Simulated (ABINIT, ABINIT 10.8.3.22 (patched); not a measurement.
# Completion of the band sum in GW: RbCl (Pm-3m)

Wanted: gap and time of RbCl (Pm-3m) with truncated and completed band sums.

Program: ABINIT 10.8.3.22 (patched build). Level of theory: LDA and many-body steps on it, plane waves. Results are calculated unless marked as measured.

## Step 1: Starting point

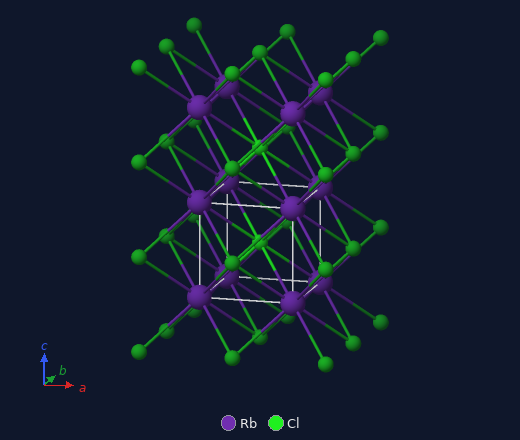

The cell as given, slightly off an axis (rubidium purple, chlorine green). 1×1×2 cells are drawn. Some periodic images of atoms are drawn too.

The cell and positions are those that the Materials Project relaxed with its own functionals (PBE, PBE+U or r2SCAN), kept fixed. This is not the form that RbCl usually takes at ambient conditions.

## Step 2: Empty states on the mesh, 2×2×2 mesh, 58 bands

This step: ABINIT 10.8.3.22 (patched build); DFT, LDA, plane waves, norm-conserving pseudopotentials.

The sums over transitions need many empty states on a uniform mesh; this step solves for them.

The input, run.abi:

```
acell 3*1.0 Angstrom
rprim 
  3.935970510000 0.000000000000 0.000000000000
  0.000000000000 3.935970510000 0.000000000000
  0.000000000000 0.000000000000 3.935970510000
ntypat 2
znucl 37 17
natom 2
typat 1 2
xred 
  0.000000000000 0.000000000000 0.000000000000
  0.500000000000 0.500000000000 0.500000000000
pp_dirpath "pseudos"
pseudos "Rb.upf, Cl.upf"
ecut 24
ngkpt 2 2 2
nshiftk 1
shiftk 0 0 0
kptopt 1
chksymbreak 0
iscf -2
irdden 1
istwfk *1
nband 58
nbdbuf 4
tolwfr 1e-09
nstep 60
prtvol 0
indata_prefix "in"
outdata_prefix "out"
tmpdata_prefix "tmp"
```

Started as:

```sh
> abinit run.abi > log
```

Numbers of over 12 decimals in the logs are rounded to 6 here.

Output:

```text
.Version 10.8.3.22 of ABINIT. v10.8.2 released Aug 2026.

 Symmetries : space group Pm -3 m (#221); Bravais cP (primitive cubic)
[... echo of the input left out ...]
== DATASET  1 ==================================================================
-   mpi_nproc: 1, omp_nthreads: -1 (-1 if OMP is not activated)

--- !DatasetInfo
iteration_state: {dtset: 1, }
dimensions: {natom: 2, nkpt: 4, mband: 58, nsppol: 1, nspinor: 1, nspden: 1, mpw: 2360, }
cutoff_energies: {ecut:  24.0, pawecutdg:  -1.0, }
[...]
1.26632    1.32931    1.32931    1.32931    1.45226    1.45226    1.45226    1.48579
   1.48579    1.48579    1.49847    1.58265    1.58265    1.58265    1.63749    1.63749
   1.63755    1.66549
 prteigrs : prtvol=0 or 1, do not print more k-points.

== END DATASET(S) ==============================================================
================================================================================

 -outvars: echo values of variables after computation  --------
            nband          58
             nkpt           4
          spgroup         221
 [... the other variables as echoed above ...]

 Calculation completed.
```

It took 12 s on 1 MPI rank of Arm Neoverse V1, shared host; peak memory 0.06 GiB.

This step gave:

* gap: 4.523 eV
* k of the valence top: 0.5, 0.5, 0
* k of the conduction bottom: 0, 0, 0
* least direct gap: 4.620 eV
* k points computed: 4
* lowest point of the top converged band, above the valence top: 42.19 eV

On this mesh the gap is 4.523 eV.

The density comes from a self-consistent run that is not shown.

## Step 3: Screening, 2×2×2 mesh, 54 bands, screening to 122.5 eV

The RPA dielectric matrix is built and inverted for each q.

This step: RPA screening on LDA, plane waves, norm-conserving pseudopotentials.

Edit run.abi of step 2 so:

```diff
@@ -20,10 +20,11 @@
 chksymbreak 0
-iscf -2
-irdden 1
 istwfk *1
-nband 58
-nbdbuf 4
-tolwfr 1e-09
-nstep 60
-prtvol 0
+occopt 1
+irdwfk 1
+optdriver 3
+nband 54
+ecuteps 4.5
+inclvkb 2
+awtr 1
+symchi 1
 indata_prefix "in"
```

Started as:

```sh
> abinit run.abi > log
```

Output:

```text
.Version 10.8.3.22 of ABINIT. v10.8.2 released Aug 2026.

 Symmetries : space group Pm -3 m (#221); Bravais cP (primitive cubic)
[... echo of the input left out ...]
== DATASET  1 ==================================================================
-   mpi_nproc: 1, omp_nthreads: -1 (-1 if OMP is not activated)

--- !DatasetInfo
iteration_state: {dtset: 1, }
dimensions: {natom: 2, nkpt: 4, mband: 54, nsppol: 1, nspinor: 1, nspden: 1, mpw: 2360, }
cutoff_energies: {ecut:  24.0, pawecutdg:  -1.0, }
electrons: {nelect:   1.60000000E+01, charge:   0.00000000E+00, occopt:   1.00000000E+00, tsmear:   1.00000000E-02, }

 SCREENING: Calculation of the susceptibility and dielectric matrices

 Based on a program developped by R.W. Godby, V. Olevano, G. Onida, and L. Reining.
 Incorporated in ABINIT by V. Olevano, G.-M. Rignanese, and M. Torrent.
.Using double precision arithmetic ; gwpc =  8

[... cell and pseudopotentials left out ...]
--------------------------------------------------------------------------------

 ==== K-mesh for the wavefunctions ====
 Number of points in the irreducible wedge :     4
[... list of points left out ...]
 Together with 48 symmetry operations and time-reversal symmetry
 yields     8 points in the full Brillouin Zone.

 ==== Q-mesh for the screening function ====
 Number of points in the irreducible wedge :     4
[... list of points left out ...]
 Together with 48 symmetry operations and time-reversal symmetry
 yields     8 points in the full Brillouin Zone.

 setmesh: FFT mesh size selected  =    24x   24x   24
          total number of points  =        13824

 vcoul_init : cutoff-mode = AUXILIARY_FUNCTION
 q-points for optical limit:   1
     1)      0.000010    0.000020    0.000030

- screening: taking advantage of time-reversal symmetry
- Maximum band index for partially occupied states nbvw = 8
- Remaining bands to be divided among processors   nbcw = 46
- Number of bands treated by each node ~46

 Number of electrons calculated from density =   16.0000; Expected =   16.0000
 average of density, n =  0.038884
 r_s =    1.8311
 omega_plasma =   19.0213 [eV]

 calculating chi0 at frequencies [eV] :
  1    0.000000E+00    0.000000E+00
  2    0.000000E+00    1.902127E+01

--------------------------------------------------------------------------------
  q-point number  1        q = ( 0.000000, 0.000000, 0.000000) [r.l.u.]
--------------------------------------------------------------------------------
[... chi0 elements left out ...]
 For q-point:  0.000010 0.000020 0.000030
  dielectric constant =   3.0912
  dielectric constant without local fields =   3.5818

  Average fulfillment of the sum rule on Im[epsilon] for q-point    1 :     63.49  [%]
[... wings left out ...]
  q-point number  2        q = ( 0.500000, 0.000000, 0.000000) [r.l.u.]
--------------------------------------------------------------------------------
[... chi0 elements left out ...]
  Average fulfillment of the sum rule on Im[epsilon] for q-point    2 :     73.98  [%]

 [... 2 further q-points ...]
```

Run time: 4.7 s. Hardware: 1 MPI rank; peak memory 0.11 GiB.

Numbers from this step:

```
ε∞ with local fields, on this mesh, along the program's q direction : 3.091
the same without local fields                                       : 3.582
plasma frequency                                                    : 19.02 eV
plane waves in the screening matrix                                 : 179
```

Local fields lower ε∞ by 14 %. On a Γ-centred mesh this coarse the value itself is usually too large, while a short band sum pulls it down.

## Step 4: 54 bands

The self-energy is evaluated for the states that the input lists, and the levels follow from it, in one-shot runs by the linearised quasiparticle equation.

This step: G0W0 on LDA, plane waves, norm-conserving pseudopotentials.

Edit run.abi of step 3 so:

```diff
@@ -23,8 +23,17 @@
 irdwfk 1
-optdriver 3
+optdriver 4
 nband 54
+gwcalctyp 0
+ecutsigx 24
+symsigma 1
+nkptgw 2
+kptgw 
+  0.5000000000 0.5000000000 0.0000000000
+  0.0000000000 0.0000000000 0.0000000000
+bdgw 
+  6 10
+  6 11
 ecuteps 4.5
-inclvkb 2
-awtr 1
-symchi 1
+irdscr 1
+ppmodel 1
 indata_prefix "in"
```

Started as:

```sh
> abinit run.abi > log
```

Output:

```text
.Version 10.8.3.22 of ABINIT. v10.8.2 released Aug 2026.

 Symmetries : space group Pm -3 m (#221); Bravais cP (primitive cubic)
[... echo of the input left out ...]
== DATASET  1 ==================================================================
-   mpi_nproc: 1, omp_nthreads: -1 (-1 if OMP is not activated)

--- !DatasetInfo
iteration_state: {dtset: 1, }
dimensions: {natom: 2, nkpt: 4, mband: 54, nsppol: 1, nspinor: 1, nspden: 1, mpw: 2360, }
cutoff_energies: {ecut:  24.0, pawecutdg:  -1.0, }
electrons: {nelect:   1.60000000E+01, charge:   0.00000000E+00, occopt:   1.00000000E+00, tsmear:   1.00000000E-02, }

 SIGMA: Calculation of the GW corrections

 Based on a program developped by R.W. Godby, V. Olevano, G. Onida, and L. Reining.
 Incorporated in ABINIT by V. Olevano, G.-M. Rignanese, and M. Torrent.
.Using double precision arithmetic ; gwpc =  8

[... cell and pseudopotentials left out ...]
--------------------------------------------------------------------------------

 ==== K-mesh for the wavefunctions ====
 Number of points in the irreducible wedge :     4
[... list of points left out ...]
 Together with 48 symmetry operations and time-reversal symmetry
 yields     8 points in the full Brillouin Zone.

 ==== Q-mesh for screening function ====
 Number of points in the irreducible wedge :     4
[... list of points left out ...]
 Together with 48 symmetry operations and time-reversal symmetry
 yields     8 points in the full Brillouin Zone.

 vcoul_init : cutoff-mode = AUXILIARY_FUNCTION
 q-points for optical limit:   1
     1)      0.000010    0.000020    0.000030
 setmesh: FFT mesh size selected  =    36x   36x   36
          total number of points  =        46656

 Number of electrons calculated from density =   16.0000; Expected =   16.0000
 average of density, n =  0.038884
 r_s =    1.8311
 omega_plasma =   19.0213 [eV]

 === KS Band Gaps ===
  >>>> For spin  1
   Minimum direct gap =   4.6201 [eV], located at k-point      :   0.0000  0.0000  0.0000
   Fundamental gap    =   4.5235 [eV], Top of valence bands at :   0.5000  0.5000  0.0000
                                       Bottom of conduction at :   0.0000  0.0000  0.0000
 SIGMA fundamental parameters:
 PLASMON POLE MODEL  1
 number of plane-waves for SigmaX                 2325
 number of plane-waves for SigmaC and W            179
 number of plane-waves for wavefunctions          2325
 number of bands                                    54
 number of independent spin polarizations            1
 number of spinorial components                      1
 number of k-points in IBZ                           4
 number of q-points in IBZ                           4
 number of symmetry operations                      48
 number of k-points in BZ                            8
 number of q-points in BZ                            8
 number of frequencies for dSigma/dE                 9
 frequency step for dSigma/dE [eV]                0.25
 number of omega for Sigma on real axis              0
 max omega for Sigma on real axis  [eV]           0.00
 zcut for avoiding poles [eV]                     0.10

 EPSILON^-1 parameters (SCR file):
 dimension of the eps^-1 matrix on file            179
 dimension of the eps^-1 matrix used               179
 number of plane-waves for wavefunctions          2325
 number of bands                                    54
 number of q-points in IBZ                           4
 number of frequencies                               2
 number of real frequencies                          1
 number of imag frequencies                          1

 matrix elements of self-energy operator (all in [eV])

 Perturbative Calculation

--- !SelfEnergy_ee
iteration_state: {dtset: 1, }
kpoint     : [   0.500,    0.500,    0.000, ]
spin       : 1
KS_gap     :    5.838
QP_gap     :    8.727
Delta_QP_KS:    2.889
data: !SigmaeeData |
     Band     E0 <VxcDFT>   SigX SigC(E0)      Z dSigC/dE  Sig(E)    E-E0       E
        6  -1.325 -13.412 -17.767   2.633   0.801  -0.248 -14.792  -1.380  -2.705
        7  -1.325 -13.412 -17.767   2.633   0.801  -0.248 -14.792  -1.380  -2.705
        8  -0.461 -14.135 -18.527   2.700   0.801  -0.249 -15.490  -1.355  -1.816
        9   5.377  -8.187  -3.322  -3.075   0.858  -0.166  -6.652   1.534   6.911
       10   6.177  -8.822  -3.834  -3.058   0.856  -0.168  -7.170   1.652   7.830

--- !SelfEnergy_ee
iteration_state: {dtset: 1, }
kpoint     : [   0.000,    0.000,    0.000, ]
spin       : 1
KS_gap     :    4.620
QP_gap     :    7.368
Delta_QP_KS:    2.748
data: !SigmaeeData |
     Band     E0 <VxcDFT>   SigX SigC(E0)      Z dSigC/dE  Sig(E)    E-E0       E
        6  -0.557 -14.071 -18.435   2.678   0.801  -0.248 -15.422  -1.350  -1.908
        7  -0.557 -14.071 -18.435   2.678   0.801  -0.248 -15.422  -1.350  -1.908
        8  -0.557 -14.071 -18.435   2.678   0.801  -0.248 -15.422  -1.350  -1.908
        9   4.063  -8.425  -3.597  -3.194   0.855  -0.169  -7.028   1.397   5.460
       10   5.467  -8.181  -3.334  -3.003   0.858  -0.165  -6.599   1.582   7.049
       11   5.467  -8.181  -3.334  -3.003   0.858  -0.165  -6.599   1.582   7.049

== END DATASET(S) ==============================================================
================================================================================

 -outvars: echo values of variables after computation  --------
           etotal      0.0000000000E+00
            nband          54
             nkpt           4
          spgroup         221
 [... the other variables as echoed above ...]

 Calculation completed.
```

Elapsed: 6.9 s, on 1 MPI rank; peak memory 0.13 GiB.

This step gave:

```
G0W0 gap on the points computed              : 7.276 eV
starting gap on the mesh                     : 4.523 eV
k of the valence top                         : 0.5, 0.5, 0
k of the conduction bottom                   : 0, 0, 0
Z at the valence top                         : 0.801
Z at the conduction bottom                   : 0.855
least direct G0W0 gap on the computed points : 7.368 eV
```

The gap on the mesh goes from 4.52 eV to 7.28 eV, a correction of +2.75 eV.

## Step 5: Screening, 2×2×2 mesh, 16 bands, screening to 122.5 eV

This step: RPA screening on LDA, plane waves, norm-conserving pseudopotentials.

Edit run.abi of step 4 so:

```diff
@@ -23,17 +23,8 @@
 irdwfk 1
-optdriver 4
-nband 54
-gwcalctyp 0
-ecutsigx 24
-symsigma 1
-nkptgw 2
-kptgw 
-  0.5000000000 0.5000000000 0.0000000000
-  0.0000000000 0.0000000000 0.0000000000
-bdgw 
-  6 10
-  6 11
+optdriver 3
+nband 16
 ecuteps 4.5
-irdscr 1
-ppmodel 1
+inclvkb 2
+awtr 1
+symchi 1
 indata_prefix "in"
```

Started as:

```sh
> abinit run.abi > log
```

Output:

```text
.Version 10.8.3.22 of ABINIT. v10.8.2 released Aug 2026.

 Symmetries : space group Pm -3 m (#221); Bravais cP (primitive cubic)
[... echo of the input left out ...]
== DATASET  1 ==================================================================
-   mpi_nproc: 1, omp_nthreads: -1 (-1 if OMP is not activated)

--- !DatasetInfo
iteration_state: {dtset: 1, }
dimensions: {natom: 2, nkpt: 4, mband: 16, nsppol: 1, nspinor: 1, nspden: 1, mpw: 2360, }
cutoff_energies: {ecut:  24.0, pawecutdg:  -1.0, }
electrons: {nelect:   1.60000000E+01, charge:   0.00000000E+00, occopt:   1.00000000E+00, tsmear:   1.00000000E-02, }

 SCREENING: Calculation of the susceptibility and dielectric matrices

 Based on a program developped by R.W. Godby, V. Olevano, G. Onida, and L. Reining.
 Incorporated in ABINIT by V. Olevano, G.-M. Rignanese, and M. Torrent.
.Using double precision arithmetic ; gwpc =  8

[... cell and pseudopotentials left out ...]
--------------------------------------------------------------------------------

 ==== K-mesh for the wavefunctions ====
 Number of points in the irreducible wedge :     4
[... list of points left out ...]
 Together with 48 symmetry operations and time-reversal symmetry
 yields     8 points in the full Brillouin Zone.

 ==== Q-mesh for the screening function ====
 Number of points in the irreducible wedge :     4
[... list of points left out ...]
 Together with 48 symmetry operations and time-reversal symmetry
 yields     8 points in the full Brillouin Zone.

 setmesh: FFT mesh size selected  =    24x   24x   24
          total number of points  =        13824

 vcoul_init : cutoff-mode = AUXILIARY_FUNCTION
 q-points for optical limit:   1
     1)      0.000010    0.000020    0.000030

- screening: taking advantage of time-reversal symmetry
- Maximum band index for partially occupied states nbvw = 8
- Remaining bands to be divided among processors   nbcw = 8
- Number of bands treated by each node ~8

 Number of electrons calculated from density =   16.0000; Expected =   16.0000
 average of density, n =  0.038884
 r_s =    1.8311
 omega_plasma =   19.0213 [eV]

 calculating chi0 at frequencies [eV] :
  1    0.000000E+00    0.000000E+00
  2    0.000000E+00    1.902127E+01

--------------------------------------------------------------------------------
  q-point number  1        q = ( 0.000000, 0.000000, 0.000000) [r.l.u.]
--------------------------------------------------------------------------------
[... chi0 elements left out ...]
 For q-point:  0.000010 0.000020 0.000030
  dielectric constant =   3.0308
  dielectric constant without local fields =   3.3563

  Average fulfillment of the sum rule on Im[epsilon] for q-point    1 :     19.10  [%]
[... wings left out ...]
  q-point number  2        q = ( 0.500000, 0.000000, 0.000000) [r.l.u.]
--------------------------------------------------------------------------------
[... chi0 elements left out ...]
  Average fulfillment of the sum rule on Im[epsilon] for q-point    2 :     36.59  [%]

 [... 2 further q-points ...]
```

Elapsed: 2.5 s, on 1 MPI rank; peak memory 0.09 GiB.

This step gave:

```yaml
eps_infinity_with_local_fields_on_this_mesh_along_the_program_s_q_direction: 3.031
the_same_without_local_fields: 3.356
plasma_frequency: 19.02 eV
plane_waves_in_the_screening_matrix: 179
```

(Continued in part 2 of 2.)

[Paths, hosts, dates, memory and timing lines, banners, echoed tables and standing remarks are left out of the program output.]

[Logs are printed without paths, hosts, clocks, repeated set-up lines and the standing remarks that a program may print on its own settings, such as how far it seeks lower states.]

[Runs of the session that timed out or met a known fault of the program may be left out.]

[Hosts, paths, dates, database ids (printed as entryN), source tags and the programs' standing remarks are cut or masked in the printed files.]

[G0W0 gaps are taken among the corrected bands and points alone; a level outside them can change the order at an edge.]

[Where the unnamed code stands beside ABINIT at settings called matched, ABINIT's density can come from a denser mesh and the files from another edition; pairs whose starting gaps differed by over 0.03 eV were left out, so agreement reads better than it is.]
